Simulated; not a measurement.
# ZrC: stress in a strained cell

ZrC is deformed so: equal xy, yz and zx engineering shear strains of -2 %. What stress and forces result, by LAPW, PAW and all-electron datasets made for the crystal?

Program: an electronic-structure code. Level of theory: DFT PBE, scalar-relativistic. These are calculated values, not measurements.

## 1. The starting structure

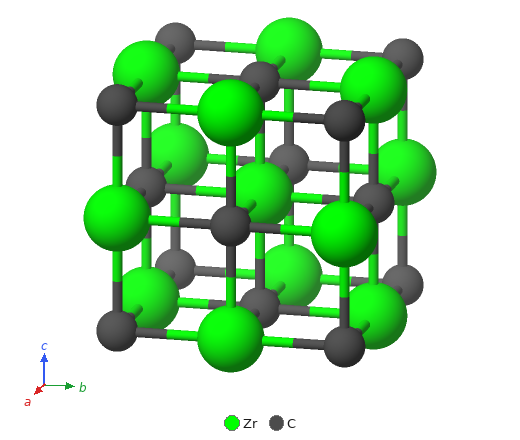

Start, viewed slightly off an axis; zirconium green, carbon dark grey. Atoms on the faces are drawn again on the opposite ones. The cell drawn here is the conventional one.

Coordinates:

```cif
data_structure
_symmetry_space_group_name_H-M 'P 1'
_symmetry_Int_Tables_number 1
_cell_length_a 3.3237
_cell_length_b 3.3237
_cell_length_c 3.3237
_cell_angle_alpha 60.000
_cell_angle_beta 60.000
_cell_angle_gamma 60.000
_cell_volume 25.96
loop_
_atom_site_label
_atom_site_type_symbol
_atom_site_fract_x
_atom_site_fract_y
_atom_site_fract_z
_atom_site_occupancy
Zr1 Zr 0.50000 0.50000 0.50000 1
C1 C 0.00000 0.00000 0.00000 1
```

Atoms are numbered in the order of the input: Zr1, C2.

## 2. After the deformation

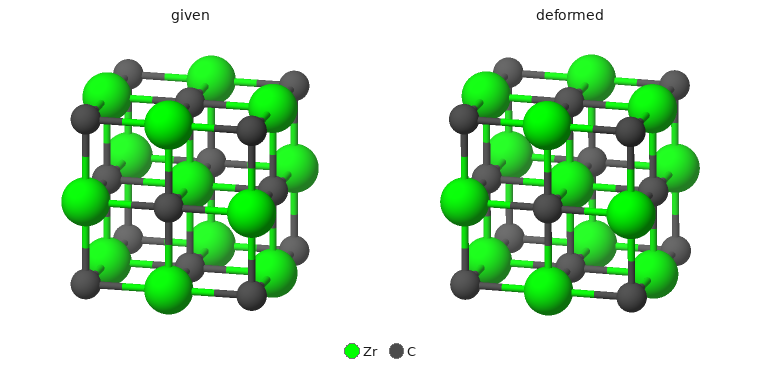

Given and deformed, at one scale.

Space group Fm-3m before, R-3m after.

## 3. LAPW, all electrons

input.yaml reads:

```yaml
crystal:
  lattice:
    - [-0.0470042, 2.3267079, 2.3267079]
    - [2.3267079, -0.0470042, 2.3267079]
    - [2.3267079, 2.3267079, -0.0470042]
  atoms:
    - { symbol: Zr, position: [0.5, 0.5, 0.5] }
    - { symbol: C, position: [0.0, 0.0, 0.0] }
kpoints:
  mp_grid: { grid: [15, 15, 15] }
  band_path:
    path:
      - [0.0, 0.0, 0.0]
      - [0.5, 0.5, 0.5]
      - [0.2551801333, 0.5, 0.7448198667]
      - [-0.2551801333, 0.2551801333, 0.5]
      - [0.0, 0.0, 0.5]
      - [0.0, 0.0, 0.0]
      - [-0.3775900666, 0.0, 0.3775900666]
      - [0.0, 0.3775900666, 0.6224099334]
      - [0.0, 0.5, 0.5]
    npoints: 5
scf:
  occupations: { method: fermi_dirac, width: 0.05 }
hamiltonian:
  xc: pbe
  pseudopotentials: { kind: all_electron, lapw: { basis_error: 0.00025 } }
output:
  forces: true
  stress: true
  eigenvalues: true
```

The run is started by

```
$ dft run input.yaml --threads 1 --pin off --max-ram 3072MiB --backend cpu --events-out ev --progress --plain --runs-dir out
```

The program printed (excerpt; [...] marks lines left out):

```text
LAPW: plane waves up to 8.854 Å⁻¹, error target 2.5e-4 eV per atom; small_component_spin mean_spin; C in spheres of 1.053 Å, 6 of its electrons in bands, Dirac shells []; Zr in spheres of 1.298 Å, 30 of its electrons in bands, Dirac shells []
[...]
Pseudopotentials: kind: all_electron
Pseudopotential: Zr, LAPW, valence charge 30, Koelling and Harmon's equation, gaussian nucleus
Pseudopotential: C, LAPW, valence charge 6, Koelling and Harmon's equation, gaussian nucleus
Functional definition: PBE
[...]
Crystal: 2 atoms, lattice volume = 25.955 Å³
Basis set: ecut = 298.65628075958693 eV, 319 PW (Γ), exchange–correlation at level 2
Bands: 22, of which v1, the nominal top of the filled ones, is band 18 counted from 1 (17 counted from 0)
Symmetry: 12 space group operations
Space group: R-3m (ITA 166), of the structure as read, at distance tolerance 3.0e-5 Å
k-points: 344 of 3375
[...]
SCF iter   1: F=—  HF=-98967.547237 eV  |F-HF|=—  |Δ(HF+E_count)|=         —  Δρ=1.22e-1  dr2=5.53e0  ethr=1.54e-2  ⟨swp⟩=2.0  Hψ=49719  notcnv=0
[...]
the basis was enlarged: its passes take 366.3 KiB over the memory plan, 1 of 1 planned eigensolver slots
[...]
SCF iter  10: F=-98965.679555 eV  HF=-98965.679555 eV  |F-HF|=2.76e-10  |Δ(HF+E_count)|=   4.38e-8  Δρ=3.32e-6  dr2=2.79e-9  ethr=5.22e-10  ⟨swp⟩=2.0  Hψ=23423  notcnv=0
[...]
NSCF: frozen V_eff on 41 k-points
SCF converged after 10 iterations
Free energy (F): -98965.679555 eV
[...]
E sigma→0 (E₀):  -98965.678242 eV
Entropy (-TS):   -0.002625 eV (-1.313 meV/atom)
Fermi energy:    16.522414 eV
[...]
--- Forces (eV/Å), atoms counted from 1 ---
  atom   1  Zr     0.00000000    -0.00000000     0.00000000
  atom   2  C      0.00000000     0.00000000     0.00000000
[...]
--- Stress (GPa, compression-positive) ---
        1.312205       2.980935       2.980935
        2.980935       1.312205       2.980935
        2.980935       2.980935       1.312205
  P = ⅓ Tr σ = 1.3122 GPa (13.122 kbar)
--- Band table (eV; the first three rows and the last of 344) ---
  k-point 0: bands = ["-381.4065", "-294.2886", "-294.2871", "-294.2871", "-248.0749", "-151.4543", "-151.4532", "-151.4532", "-151.4411", "-151.4411", "-31.5748", "-9.2975", "-9.2975", "-9.2664", "5.2135", "17.4012", "17.4012", "17.4807", "17.4807", "17.5803", "17.8707", "19.3479"]
[...]
```

Run time: 36 s. Hardware: 1 thread of Intel Xeon 6975P-C (Granite Rapids), shared host; peak memory 0.94 GiB.

Read from it: pressure 1.31 GPa; no gap.

## 4. PAW on the default files

input.yaml reads:

```yaml
crystal:
  lattice:
    - [-0.0470042, 2.3267079, 2.3267079]
    - [2.3267079, -0.0470042, 2.3267079]
    - [2.3267079, 2.3267079, -0.0470042]
  atoms:
    - { symbol: Zr, position: [0.5, 0.5, 0.5] }
    - { symbol: C, position: [0.0, 0.0, 0.0] }
kpoints:
  mp_grid: { grid: [15, 15, 15] }
scf:
  occupations: { method: fermi_dirac, width: 0.05 }
hamiltonian:
  xc: pbe
  pseudopotentials: { kind: paw }
output:
  forces: true
  stress: true
  eigenvalues: true
  efg: { contact_densities: true }
```

The run is started by

```
$ dft run input.yaml --threads 1 --pin off --max-ram 3072MiB --backend cpu --events-out ev --progress --plain --runs-dir out
```

The program printed (excerpt; [...] marks lines left out):

```text
Zr: output.efg is read without spin–orbit coupling, which moves field gradients at and beside such atoms by some per cent and up to a factor of two; PAW files take it under magnetization.noncollinear and magnetization.spin_orbit
[...]
Pseudopotentials: kind: paw
Pseudopotential: Zr, paw, valence charge 12, recommended cutoff 420 eV (normal)
Pseudopotential: C, paw, valence charge 4, recommended cutoff 420 eV (normal)
[... 1 set-up line as earlier in the session ...]
[...]
Crystal: 2 atoms, lattice volume = 25.955 Å³
Basis set: ecut = 420 eV, 531 PW (Γ), exchange–correlation on 48×48×48 points (8 copies of the dense FFT grid, shifted against one another)
Bands: 12, of which v1, the nominal top of the filled ones, is band 8 counted from 1 (7 counted from 0)
[... 2 set-up lines as earlier in the session ...]
k-points: 344 of 3375
[...]
Fermi energy:    14.869745 eV
[...]
--- Forces (eV/Å), atoms counted from 1 ---
  atom   1  Zr     0.00000000    -0.00000000    -0.00000000
  atom   2  C      0.00000000     0.00000000    -0.00000000
[...]
--- Stress (GPa, compression-positive) ---
        1.249799       2.982728       2.982728
        2.982728       1.249799       2.982728
        2.982728       2.982728       1.249799
  P = ⅓ Tr σ = 1.2498 GPa (12.498 kbar)
--- PAW observables at the nuclei: V_zz in 10²¹ V/m², potentials from the cell's mean, atoms counted from 1 ---
  atom   1  Zr V_zz =    +0.330006   η = 0.0000   by run symmetry: allowed
            electrostatic potential = -5929.908635 V   contact ρ = 490519.895432 e/Å³
  atom   2  C  V_zz =    +0.076878   η = 0.0000   by run symmetry: allowed
            electrostatic potential = -423.619901 V   contact ρ = 869.783910 e/Å³
--- Band table (eV; the first three rows and the last of 344) ---
  k-point 0: bands = ["-33.2282", "-10.9502", "-10.9502", "-10.9191", "3.5601", "15.7482", "15.7482", "15.8284", "15.8284", "15.9271", "16.2184", "17.6961"]
[...]
```

Run time: 4 s. Hardware: 1 thread of Intel Xeon 6975P-C (Granite Rapids), shared host; peak memory 0.48 GiB.

In short: pressure 1.25 GPa; no gap; Vzz Zr1 0.33 (η = 0.00), C2 0.08 (η = 0.00) (10²¹ V/m²).

## 5. All-electron PAW on datasets made for the crystal

Changes to input.yaml since step 4:

```diff
@@ -14,3 +14,3 @@
   xc: pbe
-  pseudopotentials: { kind: paw }
+  pseudopotentials: { kind: all_electron, datasets: crystal }
 output:
```

The run is started by

```
$ dft run input.yaml --threads 1 --pin off --max-ram 3072MiB --backend cpu --events-out ev --progress --plain --runs-dir out
```

The program printed (excerpt; [...] marks lines left out):

```text
[...]
Zr: output.efg is read without spin–orbit coupling, which moves field gradients at and beside such atoms by some per cent and up to a factor of two; PAW files take it under magnetization.noncollinear and magnetization.spin_orbit
[...]
[... 1 set-up line as earlier in the session ...]
Pseudopotential: Zr, paw, valence charge 12, recommended cutoff 280 eV (normal), Koelling and Harmon's equation, gaussian nucleus
Pseudopotential: C, paw, valence charge 4, recommended cutoff 280 eV (normal), Koelling and Harmon's equation, gaussian nucleus
[... 1 set-up line as earlier in the session ...]
[...]
Crystal: 2 atoms, lattice volume = 25.955 Å³
Basis set: ecut = 280 eV, 283 PW (Γ), exchange–correlation on 36×36×36 points (8 copies of the dense FFT grid, shifted against one another)
Bands: 12, of which v1, the nominal top of the filled ones, is band 8 counted from 1 (7 counted from 0)
[... 1 set-up line as earlier in the session ...]
[...]
--- Forces (eV/Å), atoms counted from 1 ---
  atom   1  Zr     0.00000000     0.00000000     0.00000000
  atom   2  C      0.00000000     0.00000000     0.00000000
[...]
--- Stress (GPa, compression-positive) ---
        1.313448       2.980940       2.980940
        2.980940       1.313448       2.980940
        2.980940       2.980940       1.313448
  P = ⅓ Tr σ = 1.3134 GPa (13.134 kbar)
--- PAW observables at the nuclei: V_zz in 10²¹ V/m², potentials from the cell's mean, atoms counted from 1 ---
  atom   1  Zr V_zz =    +0.334700   η = 0.0000   by run symmetry: allowed
            electrostatic potential = -5929.867667 V   contact ρ = 490586.736635 e/Å³
  atom   2  C  V_zz =    +0.081627   η = 0.0000   by run symmetry: allowed
            electrostatic potential = -423.657657 V   contact ρ = 869.931815 e/Å³
--- Band table (eV; the first three rows and the last of 344) ---
  k-point 0: bands = ["-31.5749", "-9.2975", "-9.2975", "-9.2664", "5.2135", "17.4012", "17.4012", "17.4806", "17.4806", "17.5802"]
[...]
```

Wall time 14 s (1 thread of Intel Xeon 6975P-C (Granite Rapids), shared host); peak memory 0.69 GiB.

Result: pressure 1.31 GPa; no gap; Vzz Zr1 0.33 (η = 0.00), C2 0.08 (η = 0.00) (10²¹ V/m²).

## 6. Side by side

Stress (GPa, compression positive):

```tsv
method	xx	yy	zz	yz	xz	xy
LAPW	1.31	1.31	1.31	2.98	2.98	2.98
PAW	1.25	1.25	1.25	2.98	2.98	2.98
crystal datasets	1.31	1.31	1.31	2.98	2.98	2.98
```

| method | pressure (GPa) | Vzz Zr1 (10²¹ V/m²) | Vzz C2 (10²¹ V/m²) | SCF cycles, all passes |
| --- | --- | --- | --- | --- |
| LAPW | 1.31 | – | – | 10 |
| PAW | 1.25 | 0.33 | 0.08 | 6 |
| crystal datasets | 1.31 | 0.33 | 0.08 | 8 |

## 7. Results

```
                                 quantity                                           value
                                 pressure  LAPW 1.31, PAW 1.25, crystal datasets 1.31 GPa
largest shear or deviatoric stress (LAPW)                                        2.98 GPa
```

**Reading.** The largest part of the stress beyond the pressure is 2.98 GPa in size; the atoms are carried along and not relaxed. No run of the undeformed cell stands beside it, so the pressure holds what the given cell had before the change. PAW: stress within 0.06 GPa of LAPW. Crystal datasets: stress within 0.01 GPa of LAPW.
